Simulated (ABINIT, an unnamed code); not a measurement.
# RbBr (Fm-3m): third-order response, part 2 of 2

Wanted: vibrational spectra of RbBr (Fm-3m) from linear and non-linear response.

ABINIT 10.8.3; DFT LDA, scalar-relativistic, plane waves, PseudoDojo norm-conserving pseudopotentials.

So far. Step 3 (Ground state): The cell stands at -0.87 GPa: the relaxation ran with a smoothed and higher cutoff and on another k mesh. Step 5 (Linear response at Γ): The acoustic modes at Γ come out as far as 0.2 cm⁻¹ from zero, where they should vanish, a small numerical error; the Born charges miss their sum rule by 4.2e-4 e, which is good. The relaxed cell has a = 6.668 Å (conventional setting).

The database entry behind the starting cell differs from later determinations by our own check (about 0.5 % short), so it need not match the best structure at ambient conditions.

## 6. Zone-centre analysis

anaddb reads the merged derivatives, imposes the acoustic sum rule and charge neutrality, and adds the LO-TO term along chosen directions.

Contents of anaddb.abi:

```
ddb_filepath "gamma_DDB"
output_file "anaddb.abo"
outdata_prefix "anaddb"
asr 1
chneut 1
enunit 2
eivec 1
nph1l 1
qph1l 0.0 0.0 0.0 1.0
dieflag 1
nph2l 3
qph2l 
    1.0 0.0 0.0 0.0
    0.0 0.0 1.0 0.0
    1.0 1.0 1.0 0.0
nlflag 1
ramansr 1
alphon 1
prtmbm 1
```

Contents of mrgddb.in:

```
gamma_DDB
merged
3
dfpt_gammao_DS2_DDB
dfpt_gammao_DS3_DDB
gso_DDB
```

Command:

```sh
> mrgddb < mrgddb.in > mrgddb.log
> OMP_NUM_THREADS=1 anaddb anaddb.abi > anaddb.log
```

anaddb.abo, the main output file:

```text
[banners, grids, parts of the stress and lines that vanish by symmetry left out]
-outvars_anaddb: echo values of input variables ----------------------

 Flags :
[...]
Dielectric Tensor and Effective Charges
[...]
Effective charge tensors after
[...]
1          1       -0.000000000       -0.000000000       -0.000000000
[...]
1          2       -0.000000000       -0.000000000       -0.000000000
[...]
1          3       -0.000000000       -0.000000000       -0.000000000
[...]
2          1       -0.000000000       -0.000000000       -0.000000000
[...]
2          2       -0.000000000       -0.000000000       -0.000000000
[...]
2          3       -0.000000000       -0.000000000       -0.000000000
[...]
Phonon wavevector (reduced coordinates) :  0.00000  0.00000  0.00000
 Phonon energies in Hartree :
[...]
Phonon energies in meV     :
-  0.000000E+00  0.000000E+00  0.000000E+00  1.226757E+01  1.226757E+01
-  1.226757E+01
 Phonon frequencies in cm-1    :
-  0.000000E+00  0.000000E+00  0.000000E+00  9.894461E+01  9.894461E+01
-  9.894461E+01
 Phonon frequencies in Thz     :
-  0.000000E+00  0.000000E+00  0.000000E+00  2.966285E+00  2.966285E+00
-  2.966285E+00
 Phonon energies in Kelvin  :
-  0.000000E+00  0.000000E+00  0.000000E+00  1.423592E+02  1.423592E+02
-  1.423592E+02
[...]
-  1  0.00000000E+00  0.00000000E+00 -1.82133226E-03
-     0.00000000E+00  0.00000000E+00  0.00000000E+00
-  2  0.00000000E+00  0.00000000E+00 -1.82133263E-03
-     0.00000000E+00  0.00000000E+00  0.00000000E+00
[...]
-  1  0.00000000E+00  1.82133226E-03  0.00000000E+00
-     0.00000000E+00  0.00000000E+00  0.00000000E+00
-  2  0.00000000E+00  1.82133263E-03  0.00000000E+00
-     0.00000000E+00  0.00000000E+00  0.00000000E+00
[...]
-  1  1.82133226E-03  0.00000000E+00  0.00000000E+00
-     0.00000000E+00  0.00000000E+00  0.00000000E+00
-  2  1.82133263E-03  0.00000000E+00  0.00000000E+00
-     0.00000000E+00  0.00000000E+00  0.00000000E+00
[...]
-  1  0.00000000E+00  0.00000000E+00 -1.76105235E-03
-     0.00000000E+00  0.00000000E+00  0.00000000E+00
-  2  0.00000000E+00  0.00000000E+00  1.88367590E-03
-     0.00000000E+00  0.00000000E+00  0.00000000E+00
[...]
-  1  0.00000000E+00 -1.76105235E-03  0.00000000E+00
-     0.00000000E+00  0.00000000E+00  0.00000000E+00
-  2  0.00000000E+00  1.88367590E-03  0.00000000E+00
-     0.00000000E+00  0.00000000E+00  0.00000000E+00
[...]
-  1  1.76105235E-03  0.00000000E+00  0.00000000E+00
-     0.00000000E+00  0.00000000E+00  0.00000000E+00
-  2 -1.88367590E-03  0.00000000E+00  0.00000000E+00
-     0.00000000E+00  0.00000000E+00  0.00000000E+00
[...]
-     1          0.000000     0.000000     0.000000     0.000000
-     2          0.000000    -0.000000    -0.000000     0.000000
-     3         -0.000000     0.000000    -0.000000     0.000000
-     4          0.000000     0.000000    -1.614147     1.614147
-     5         -0.000000    -1.614147     0.000000     1.614147
-     6          1.614147     0.000000     0.000000     1.614147
[...]
-   1     Real    0.0000E+00  0.0000E+00  0.0000E+00  0.0000E+00  0.0000E+00  0.0000E+00  0.0000E+00
[...]
-   2     Real    0.0000E+00  0.0000E+00  0.0000E+00  0.0000E+00  0.0000E+00  0.0000E+00  0.0000E+00
[...]
-   3     Real    0.0000E+00  0.0000E+00  0.0000E+00  0.0000E+00  0.0000E+00  0.0000E+00  0.0000E+00
[...]
-   4     Real    0.0000E+00  0.0000E+00  1.7325E-05  0.0000E+00  0.0000E+00  0.0000E+00  1.7325E-05
[...]
-   5     Real    0.0000E+00  1.7325E-05  0.0000E+00  0.0000E+00  0.0000E+00  0.0000E+00  1.7325E-05
[...]
-   6     Real    1.7325E-05  0.0000E+00  0.0000E+00  0.0000E+00  0.0000E+00  0.0000E+00  1.7325E-05
[...]
-         0.000000000       0.000000000       0.000000000
-         0.000000000       0.000000000       0.000000000
[...]
Phonon at Gamma, with non-analyticity in the
[...]
Phonon energies in Hartree :
[...]
Phonon energies in meV     :
-  0.000000E+00  0.000000E+00  0.000000E+00  1.226757E+01  1.226757E+01
-  1.639001E+01
 Phonon frequencies in cm-1    :
-  0.000000E+00  0.000000E+00  0.000000E+00  9.894461E+01  9.894461E+01
-  1.321943E+02
 Phonon frequencies in Thz     :
-  0.000000E+00  0.000000E+00  0.000000E+00  2.966285E+00  2.966285E+00
-  3.963086E+00
 Phonon energies in Kelvin  :
-  0.000000E+00  0.000000E+00  0.000000E+00  1.423592E+02  1.423592E+02
-  1.901981E+02
[...]
-  1  0.00000000E+00  0.00000000E+00 -1.82133226E-03
[...]
-  2  0.00000000E+00  0.00000000E+00 -1.82133263E-03
[...]
Phonon at Gamma, with non-analyticity in the
[...]
Phonon energies in Hartree :
[...]
Phonon energies in meV     :
-  0.000000E+00  0.000000E+00  0.000000E+00  1.226757E+01  1.226757E+01
-  1.639001E+01
 Phonon frequencies in cm-1    :
-  0.000000E+00  0.000000E+00  0.000000E+00  9.894461E+01  9.894461E+01
-  1.321943E+02
 Phonon frequencies in Thz     :
-  0.000000E+00  0.000000E+00  0.000000E+00  2.966285E+00  2.966285E+00
-  3.963086E+00
 Phonon energies in Kelvin  :
-  0.000000E+00  0.000000E+00  0.000000E+00  1.423592E+02  1.423592E+02
-  1.901981E+02
[...]
Phonon at Gamma, with non-analyticity in the
[...]
Phonon energies in Hartree :
[...]
Phonon energies in meV     :
-  0.000000E+00  0.000000E+00  0.000000E+00  1.226757E+01  1.226757E+01
-  1.639001E+01
 Phonon frequencies in cm-1    :
-  0.000000E+00  0.000000E+00  0.000000E+00  9.894461E+01  9.894461E+01
-  1.321943E+02
 Phonon frequencies in Thz     :
-  0.000000E+00  0.000000E+00  0.000000E+00  2.966285E+00  2.966285E+00
-  3.963086E+00
 Phonon energies in Kelvin  :
-  0.000000E+00  0.000000E+00  0.000000E+00  1.423592E+02  1.423592E+02
-  1.901981E+02
[...]
-  1  0.00000000E+00 -1.82133225E-03 -2.97941857E-07
[...]
-  2  0.00000000E+00 -1.82133258E-03 -2.97886795E-07
[...]
-  1  1.82133228E-03  0.00000000E+00  0.00000000E+00
[...]
-  2  1.82133260E-03  0.00000000E+00  0.00000000E+00
[...]
-  1  1.86462979E-04  1.14150587E-03 -1.32796885E-03
[...]
-  2 -1.99446552E-04 -1.22098988E-03  1.42043644E-03
[...]
-  1  1.42575190E-03 -8.74357627E-04 -5.51394273E-04
[...]
-  2 -1.52502820E-03  9.35239879E-04  5.89788317E-04
[...]
-         0.000000000       0.000000000       0.000000000
-         0.000000000       0.000000000       0.000000000
[...]
-         0.000000000       0.000000000       0.000000000
-         0.000000000       0.000000000       0.000000000
-         0.000000000       0.000000000       0.000000000
[...]
-         0.000000000       0.000000000       0.000000000
-         0.000000000       0.000000000       0.000000000
-         0.000000000       0.000000000       0.000000000
[...]
Direction                     Dielectric constant
[...]
0.00000   0.00000   1.00000      4.87073163
   1.00000   1.00000   1.00000      4.87073163
-
```

This step gave:

* mean static dielectric constant: 4.871
* highest mode moved by the LO-TO term: 132.2 cm⁻¹

No LO-TO term; unit eigenvectors of the mass-weighted matrix, from anaddb's displacements. The modes at Γ (shares of kinetic energy by element, %):

| mode | frequency (cm⁻¹) | symmetry | Rb % | Br % |
| --- | --- | --- | --- | --- |
| 1 | 0.0 | acoustic | 52 | 48 |
| 2 | 0.0 | acoustic | 52 | 48 |
| 3 | 0.0 | acoustic | 52 | 48 |
| 4 | 98.9 | T1u | 48 | 52 |
| 5 | 98.9 | T1u | 48 | 52 |
| 6 | 98.9 | T1u | 48 | 52 |

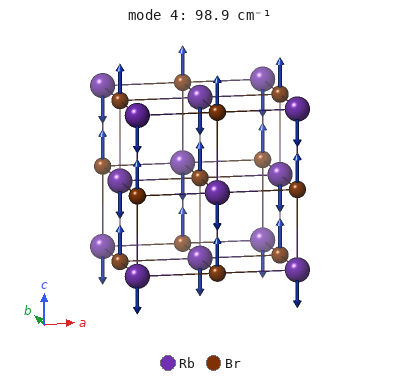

Displacement patterns of mode 4 at Γ; arrows are exaggerated. Some periodic images of atoms are drawn too.

Trace of the oscillator strength, degenerate modes summed. Lines of the infrared spectrum (strongest = 100):

| position (cm⁻¹) | lines merged | IR intensity, relative |
| --- | --- | --- |
| 99 | 3 | 100 |

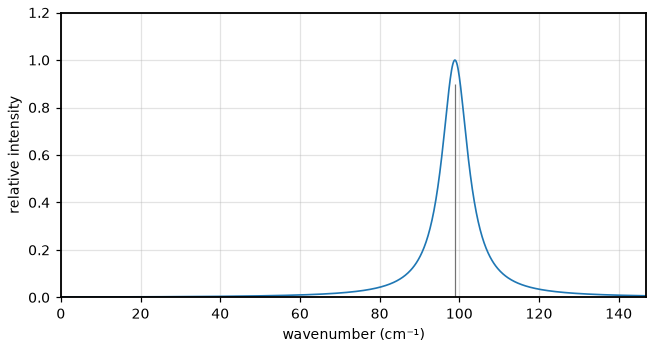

The infrared spectrum, broadened with Lorentzians of width 8 cm⁻¹; bars mark the lines.

Static dielectric tensor (ions relaxed, fixed cell):

```
4.87 0.00 0.00
0.00 4.87 0.00
0.00 0.00 4.87
```

The rule moves no optical mode by more than 0.1 cm⁻¹.

## 7. The same in the unnamed code

The same cell, potentials and cutoff go through another code, on another k mesh. Its k mesh is centred on Γ.

This step: DFT LDA, scalar-relativistic, plane waves, PseudoDojo norm-conserving pseudopotentials (unnamed code).

Contents of input.yaml:

```yaml
crystal:
  lattice:
    - [0.0, 3.3337928715, 3.3337928715]
    - [3.3337928715, 0.0, 3.3337928715]
    - [3.3337928715, 3.3337928715, 0.0]
  atoms:
    - { symbol: Rb, position: [0.0, 0.0, 0.0] }
    - { symbol: Br, position: [0.5, 0.5, 0.5] }
kpoints:
  mp_grid: { grid: [6, 6, 6] }
hamiltonian:
  xc: lda
  pseudopotentials: { kind: nc, accuracy: standard }
scf:
  occupations: { method: fixed }
output:
  eigenvalues: true
basis:
  ecutwfc: 489.805
phonons:
  method: dfpt
  dielectric: true
  rigid_motions: translations
  raman: true
```

Command:

```sh
> dft run input.yaml --threads 2 --pin off --max-ram 4096MiB --backend cpu --events-out ev --progress --plain --runs-dir out
```

What it wrote:

```text
Warning: basis.ecutwfc = 489.805 eV is below the records' recommended 598.650497 eV, and the density's cutoff is lower with it unless basis.ecutrho_ratio is high enough to keep the records' density cutoff: compare with a run at a higher cutoff
Engine: dft, aarch64-unknown-linux-gnu
Pseudopotentials: kind: nc
Pseudopotential: Rb, nc, valence charge 9, recommended cutoff 571.439111 eV (normal), Rb.nc.paw (PseudoDojo's, or run here from an input of PseudoDojo's; its table is named by hamiltonian.pseudopotentials.accuracy)
Pseudopotential: Br, nc, valence charge 7, recommended cutoff 598.650497 eV (normal), Br.nc.paw (PseudoDojo's, or run here from an input of PseudoDojo's; its table is named by hamiltonian.pseudopotentials.accuracy)
Functional definition: SPW92
  exchange = slater_x
  correlation = pw_c
Crystal: 2 atoms, lattice volume = 74.105 Å³
Basis set: ecut = 489.805 eV, 1837 PW (Γ), exchange–correlation on 72×72×72 points (8 copies of the dense FFT grid, shifted against one another)
Bands: 12, of which v1, the nominal top of the filled ones, is band 8 counted from 1 (7 counted from 0)
Symmetry: 48 space group operations
k-points: 30 of 216 (irreducible under 8 space group operations, time reversal used)
Non-local potential: Rb, projectors of the file, l = 0: 2, l = 1: 2, l = 2: 2
Non-local potential: Br, projectors of the file, l = 0: 2, l = 1: 2, l = 2: 2
Initial density: superposition of atomic densities (chi_scale 0.1, normalization cell, long waves kept (reshape's long-wave potential 0.00 eV rms))
Initial wavefunctions: pseudopotential atomic-orbital guess
Functional: x = slater, c = lda
SCF iter   1: F=—  HF=-1171.178142 eV  |F-HF|=—  |Δ(HF+E_count)|=         —  Δρ=3.01e-2  dr2=1.30e0  ethr=3.10e-3  ⟨swp⟩=5.2  Hψ=2120  notcnv=0  defer=9
preconditioner: auto → none  [insulator: Δε(μ)=3.290 eV  Ē_g=13.269 eV  n_scr=14 (ndim 8)  ℏωp=16.1 eV  f_vac=0.000  ε∞_Penn≈2.5]
SCF iter   2: F=—  HF=-1170.609524 eV  |F-HF|=—  |Δ(HF+E_count)|=   5.69e-1  Δρ=6.96e-3  dr2=6.17e-2  ethr=3.10e-3  ⟨swp⟩=3.1  Hψ=1005  notcnv=0  defer=31
SCF iter   3: F=—  HF=-1170.595583 eV  |F-HF|=—  |Δ(HF+E_count)|=   1.39e-2  Δρ=3.01e-3  dr2=7.76e-3  ethr=3.85e-4  ⟨swp⟩=2.1  Hψ=528  notcnv=0  defer=59
SCF iter   4: F=—  HF=-1170.595356 eV  |F-HF|=—  |Δ(HF+E_count)|=   2.28e-4  Δρ=1.01e-3  dr2=1.31e-3  ethr=4.85e-5  ⟨swp⟩=2.1  Hψ=427  notcnv=0  defer=58
SCF iter   5: F=—  HF=-1170.595279 eV  |F-HF|=—  |Δ(HF+E_count)|=   7.71e-5  Δρ=1.46e-4  dr2=3.08e-5  ethr=8.19e-6  ⟨swp⟩=3.1  Hψ=629  notcnv=0  defer=60
SCF iter   6: F=—  HF=-1170.595284 eV  |F-HF|=—  |Δ(HF+E_count)|=   5.70e-6  Δρ=2.59e-5  dr2=6.24e-7  ethr=1.93e-7  ⟨swp⟩=2.2  Hψ=610  notcnv=0  defer=56
SCF iter   7: F=—  HF=-1170.595286 eV  |F-HF|=—  |Δ(HF+E_count)|=   2.03e-6  Δρ=2.86e-6  dr2=5.36e-9  ethr=3.90e-9  ⟨swp⟩=2.4  Hψ=585  notcnv=0  defer=25
SCF iter   8: F=-1170.595286 eV  HF=-1170.595286 eV  |F-HF|=8.64e-12  |Δ(HF+E_count)|=   1.48e-9  Δρ=2.17e-7  dr2=1.61e-11  ethr=1.00e-12  ⟨swp⟩=10.2  Hψ=3196  notcnv=0
SCF 1 converged in 8 iterations: F = -1170.595286 eV  dr2 = 1.61e-11
NSCF: frozen V_eff on 2 k-points
DFPT response loops at Γ: preconditioner auto → none (the input reference at scf.mixing.eps_inf says where Resta's filter doesn't serve); β = 0.50; Broyden in place of MSR1
── the response to a field inside a basis, on 6×6×6 k-points: an SCF that follows is theirs, and a resumed run solves both again ──
Bands: 9, of which v1, the nominal top of the filled ones, is band 8 counted from 1 (7 counted from 0)
k-points: 28 of 216 (irreducible under 12 space group operations)
Initial density: handed on by an earlier stage of this run
Initial wavefunctions: pseudopotential atomic-orbital guess (no wavefunctions were taken with the density)
Eigensolver: Dense (28 Hₖ)
SCF iter   1: F=—  HF=-1170.617304 eV  |F-HF|=—  |Δ(HF+E_count)|=         —  Δρ=7.92e-4  dr2=5.88e-5  ethr=1.00e-1
preconditioner: auto → none  [insulator: Δε(μ)=4.393 eV  Ē_g=11.677 eV  n_scr=14 (ndim 8)  ℏωp=16.1 eV  f_vac=0.047  ε∞_Penn≈2.9]
SCF iter   2: F=—  HF=-1170.617319 eV  |F-HF|=—  |Δ(HF+E_count)|=   1.51e-5  Δρ=3.83e-4  dr2=1.13e-5  ethr=3.67e-7
SCF iter   3: F=—  HF=-1170.617327 eV  |F-HF|=—  |Δ(HF+E_count)|=   7.73e-6  Δρ=4.56e-5  dr2=2.05e-7  ethr=7.08e-8
SCF iter   4: F=—  HF=-1170.617327 eV  |F-HF|=—  |Δ(HF+E_count)|=   1.05e-7  Δρ=3.12e-6  dr2=1.00e-8  ethr=1.28e-9
SCF iter   5: F=—  HF=-1170.617327 eV  |F-HF|=—  |Δ(HF+E_count)|=   3.53e-9  Δρ=8.02e-7  dr2=1.89e-10  ethr=6.27e-11
SCF iter   6: F=-1170.617327 eV  HF=-1170.617327 eV  |F-HF|=4.55e-13  |Δ(HF+E_count)|=  6.14e-11  Δρ=3.69e-8  dr2=3.82e-13  ethr=1.18e-12
SCF 1 converged in 6 iterations: F = -1170.617327 eV  dr2 = 3.82e-13
DFPT response loops at Γ: mixed as the last ones told, above
DFPT response loops at Γ: mixed as the last ones told, above
SCF converged after 8 iterations
Free energy (F): -1170.595286 eV
Harris-Foulkes:  -1170.595286 eV  (|F-HF|=8.64e-12)
Internal energy: -1170.595286 eV  (E = F + TS)
E sigma→0 (E₀):  -1170.595286 eV
Fermi energy:    1.571280 eV
--- Per-component energies (eV) ---
  E_band       = -100.791889
  E_kinetic    = 318.695866
  E_local      = -583.299518  (includes V_loc(G=0)·N_el)
  E_nonlocal   = 30.207185
  E_hartree    = 188.787868
  E_xc         = -333.109869
  E_vxc        = -243.971184  (∫ρ·V_xc dr)
  E_ewald      = -791.876818
  E_smearing   = -0.000000  (= −TS)
  E_closure    = -0.000000  (closes the sum)
  Σ components = -1170.595286   (vs F -1170.595286, Δ=0.00e0)
--- Band table (eV; the first three rows and the last of 30) ---
  k-point 0: bands = [... 4 lower, -6.7092, 1.5713, 1.5713, 1.5713, 5.7287, 8.6202, 8.6202, 8.6202]
  k-point 1: bands = [... 4 lower, -6.6921, 1.1869, 1.4474, 1.4474, 6.4545, 8.4732, 8.9799, 8.9799]
  k-point 2: bands = [... 4 lower, -6.6586, 0.6007, 1.2194, 1.2194, 7.7392, 8.7406, 9.9845, 9.9845]
  k-point 29: bands = [... 4 lower, -6.7151, 1.0639, 1.1159, 1.2820, 7.5667, 9.4447, 9.4846, 10.6210]
--- Phonons (Γ-DFPT): 2 representative perturbations + reference, on 30 of 216 k-points (Σ response iterations 5) ---
  k mesh reduced under 8 symmetry operations, with k and −k counted as one. Each operation leaves every solved perturbation unchanged. A smaller set is not considered because the run solves the response to a homogeneous field
  ASR residual: 2.864e-4 → 0.000e0 eV/Å²; symmetrization residual: 6.024e-6 eV/Å²
  ASR residual per site (eV/Å²): 5.17e-5 2.86e-4
  Γ frequencies (cm⁻¹): 0.00 0.00 0.00 98.93 98.93 98.93
  ε∞ (high-frequency dielectric tensor):
        2.730995     0.000000     0.000000
        0.000000     2.730995     0.000000
        0.000000     0.000000     2.730995
  ε⁰ (static dielectric tensor: ions relaxed, cell fixed):
        4.871995     0.000000     0.000000
        0.000000     4.871995     0.000000
        0.000000     0.000000     4.871995
  ε⁰ − ε∞ (ionic part):
        2.141000     0.000000     0.000000
        0.000000     2.141000     0.000000
        0.000000     0.000000     2.141000
  softest optical mode at Γ: 98.93 cm⁻¹; the repairs (sum rule, projections) moved no ω² at Γ by more than (1.05 cm⁻¹)²
  Born effective charges Z* (e; rows j = field, columns β = displacement):
    site 0:
         1.14162    0.00000   -0.00000
         0.00000    1.14162   -0.00000
         0.00000   -0.00000    1.14162
    site 1:
        -1.14162   -0.00000    0.00000
        -0.00000   -1.14162    0.00000
        -0.00000    0.00000   -1.14162
  Z* charge neutrality: 3.702e-4 e pre-enforcement
  solved inside a basis spanned on kpoints, on 6×6×6 k-points: ε∞ is read to err by 5.2e-3, Z* by 9.7e-3 e (field_mesh: kpoints solves on kpoints); Z* is corrected for what the basis lacks
  Raman tensors (in the event stream and the table raman_tensors.tsv): an entry may err by 2.8e-3 Å², one of the second-order susceptibility by 5.2e-20 pm/V (basis, points and sum rule); their sum over the sites missed zero by 1.468e-20 Å² ahead of its enforcement
  optical modes at Γ without the LO–TO term, one row a degenerate level:
      ω (cm⁻¹)  modes    IR ((D/Å)²/amu)  static Raman (Å⁴/amu)  depolarisation
         98.93      3             2.1843                 0.0000               —
  optical modes at Γ + LO–TO along q̂ = [1.0000, 0.0000, 0.0000]:
      ω (cm⁻¹)  modes    IR ((D/Å)²/amu)  static Raman (Å⁴/amu)  depolarisation
         98.93      2             1.4562                 0.0000               —
        132.14      1             0.7281                 0.0000               —
  optical modes at Γ + LO–TO along q̂ = [0.0000, 1.0000, 0.0000]:
      ω (cm⁻¹)  modes    IR ((D/Å)²/amu)  static Raman (Å⁴/amu)  depolarisation
         98.93      2             1.4562                 0.0000               —
        132.14      1             0.7281                 0.0000               —
  optical modes at Γ + LO–TO along q̂ = [0.0000, 0.0000, 1.0000]:
      ω (cm⁻¹)  modes    IR ((D/Å)²/amu)  static Raman (Å⁴/amu)  depolarisation
         98.93      2             1.4562                 0.0000               —
        132.14      1             0.7281                 0.0000               —
```

Run time: 1.9 min. Hardware: 2 threads; peak memory 0.56 GiB.

Numbers from this step:

```
gap on the k-mesh                                : 4.157 eV
sum-rule residual before enforcement             : 2.86e-4 eV/Å²
miss of the charge sum rule                      : 3.70e-4 e
estimated error of the dielectric tensor         : 0.005245
estimated error of the Born charges              : 0.009698 e
highest optical zone-centre mode (no LO-TO term) : 98.93 cm⁻¹
lowest optical zone-centre mode                  : 98.93 cm⁻¹
mean high-frequency dielectric constant          : 2.731
mean static dielectric constant                  : 4.872
highest mode moved by the LO-TO term             : 132.1 cm⁻¹
```

Transverse modes. Infrared lines, with heights relative to the strongest:

| position (cm⁻¹) | label | IR intensity ((D/Å)²/amu), degenerate modes summed, relative |
| --- | --- | --- |
| 99 | T1u | 100 |

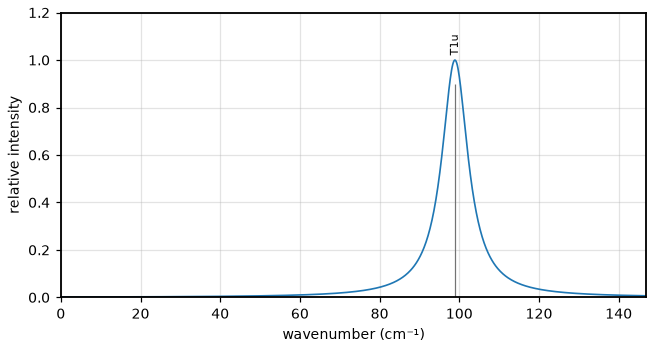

The infrared spectrum, broadened with Lorentzians of width 8 cm⁻¹; bars mark the lines.

## 8. The two compared: ABINIT PseudoDojo and the unnamed code, PseudoDojo

Numbers from this step:

```
root-mean-square difference : 0.01 cm⁻¹
largest difference          : 0.01 cm⁻¹
```

Frequencies side by side, by row:

| q (reciprocal lattice) | mode | ABINIT PseudoDojo (cm⁻¹) | unnamed code, PseudoDojo (cm⁻¹) |
| --- | --- | --- | --- |
| 0 0 0 | 1 | 0 | 0 |
| 0 0 0 | 2 | 0 | 0 |
| 0 0 0 | 3 | 0 | 0 |
| 0 0 0 | 4 | 98.94 | 98.93 |
| 0 0 0 | 5 | 98.94 | 98.93 |
| 0 0 0 | 6 | 98.94 | 98.93 |

The two runs side by side. Further quantities:

| quantity | ABINIT PseudoDojo | unnamed code, PseudoDojo |
| --- | --- | --- |
| mean ε∞ | 2.729 | 2.731 |
| largest Born charge in size (e; the first before, the second after the charge sum rule) | 1.142 | 1.142 |
| summed IR intensity ((D/Å)²/amu) | 2.186 | 2.184 |
| summed Raman activity (Å⁴/amu) | 0 | 0 |

At the zone centre the largest difference (acoustic modes at Γ apart) is 0.01 % of the highest mode.

## 9. Summary of results

- space group after relaxation: Fm-3m
- volume per atom: 37.1 Å³
- highest optical zone-centre mode (no LO-TO term): 98.9 cm⁻¹
- highest mode moved by the LO-TO term: 132.2 cm⁻¹
- mean high-frequency dielectric constant: 2.73
- largest Born charge in size (third of the trace): 1.14 e
- mean static dielectric constant: 4.87
- imaginary optical modes at the zone centre (no q mesh in this session): none
- largest difference from the unnamed code, PseudoDojo: 0.01 cm⁻¹

No mode is Raman active in this structure; the strongest infrared line lies at 99 cm⁻¹. At the LDA level the optical modes of RbBr (Fm-3m) at the zone centre (no LO-TO term) lie at 99 cm⁻¹. The base run prints -0.87 GPa, mostly the error of a finite basis; the relaxation, with a smoothed and higher cutoff, had brought the cell to rest. Along the directions run, the highest mode that the macroscopic field moves lies at 132 cm⁻¹. Lattice motion raises the mean dielectric constant from 2.729 to 4.871. The Born charge of Rb is 1.142 e against a formal charge of +1, somewhat above it. The Lyddane-Sachs-Teller relation holds: (ωLO/ωTO)² is 1.79 and ε₀/ε∞ is 1.78. ABINIT PseudoDojo and the unnamed code, PseudoDojo agree to 0.01 cm⁻¹ (0.01 % of the highest mode compared) on all solved modes but the acoustic ones at Γ, without the LO-TO term. These are harmonic frequencies at zero temperature: anharmonic shifts and linewidths and thermal expansion are left out. The unnamed code warns that the cutoff lies 18 % under the one recommended for these files; agreement at one cutoff is not convergence.

[Host names and launcher messages were left out of these logs when they were recorded.]

[Logs are printed without paths, hosts, clocks, repeated set-up lines and the standing remarks that a program may print on its own settings, such as how far it seeks lower states.]

[Hosts, paths, dates, database ids (printed as entryN), source tags and the programs' standing remarks are cut or masked in the printed files.]
